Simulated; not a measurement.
# ZnS (F-43m): free strain along [111] against strain, fitted and tested on a withheld row

The database entry behind the starting cell differs from later determinations by our own check (about 0.1 % short), so it need not match the best structure at ambient conditions.

System: ZnS (F-43m), 1 S and 1 Zn in the cell. From the study “ZnS (F-43m) under biaxial strain in the (111) plane”.

Method: DFT LDA, scalar-relativistic, plane waves, PAW; PAW set soft_1. Settings shared by all rows: cutoff 420 eV. The PAW files were made for PBE; the program adapts parts of them to the functional of the run, but their partial waves stay those of PBE, an approximation that was not tested in this session. Only the zone centre was solved, so an instability at another wavevector cannot show here.

Stress is positive in compression; energies are extrapolated to zero smearing, and E0 is that at rest; the axis is the normal of the plane; the edges not held and the atoms are relaxed in each cell.

The table, with one value held back:

| strain (%) | free strain along [111] (%) |
| --- | --- |
| -4 | 2.803 |
| -3 | 2.078 |
| -2 | 1.366 |
| -1 | 0.669 |
| 0 | 0.000 |
| 1 | -0.655 |
| 2 | -1.284 |
| 3 | -1.891 |
| 4 | ? |

**Question.** Fit the rows given and predict the free strain along [111] at strain = 4 %.

**Law.** A free edge answers a strain in proportion at first, so a cubic holds the ratio and its change. In symbols, y = c0 + c1 x + c2 x² + c3 x³, both in %, with free strain along [111] in %.

**Fit.** Least squares on 8 rows gives c0 = -0.0017641, c1 = -0.66358, c2 = 0.010521 and c3 = 2.6768e-4.

| strain (%) | computed | fit | computed − fit |
| --- | --- | --- | --- |
| -4 | 2.803 | 2.8038 | -0.0008 |
| -3 | 2.078 | 2.0764 | 0.0016 |
| -2 | 1.366 | 1.3653 | 0.0007 |
| -1 | 0.669 | 0.6721 | -0.0031 |
| 0 | 0.000 | -0.0018 | 0.0018 |
| 1 | -0.655 | -0.6546 | -0.0004 |
| 2 | -1.284 | -1.2847 | 0.0007 |
| 3 | -1.891 | -1.8906 | -0.0004 |

At zero strain the ratio is −c1 = 0.664, the biaxial relaxation ratio of this plane.

**Prediction.** At strain = 4 % the law predicts -2.4706 %. The computed value is -2.474 %, 0.0034 below the prediction (0.1 % of it). The row lies beyond the fitted rows, so this is an extrapolation. The miss is 2.3 times the rms residual of the fit, 0.0015.

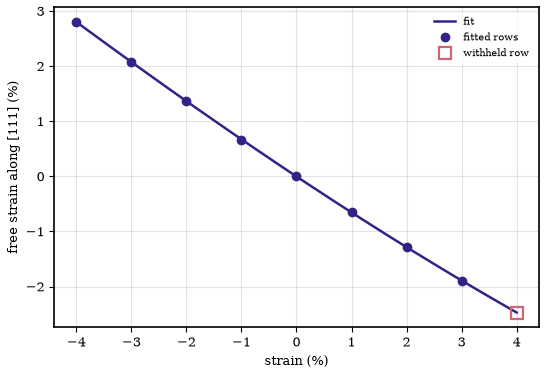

The rows, the fitted law and the withheld row.

Wall times in the study that this comes from, which may hold more runs than are used here (LDA, ZnS, 2 atoms, cutoff 420 eV), all on 4 threads of Arm Neoverse V2, shared host:

| run | k-mesh | runs | wall time |
| --- | --- | --- | --- |
| cell relaxation | 10×10×10 | 1 | 3.9 s |
| cell relaxation | 12×12×12 | 9 | 3.2 to 15 s each |
| DFPT phonons | 12×12×12 | 9 | 26 to 38 s each |

[Hosts, paths, dates, database ids (printed as entryN), source tags and the programs' standing remarks are cut or masked in the printed files.]
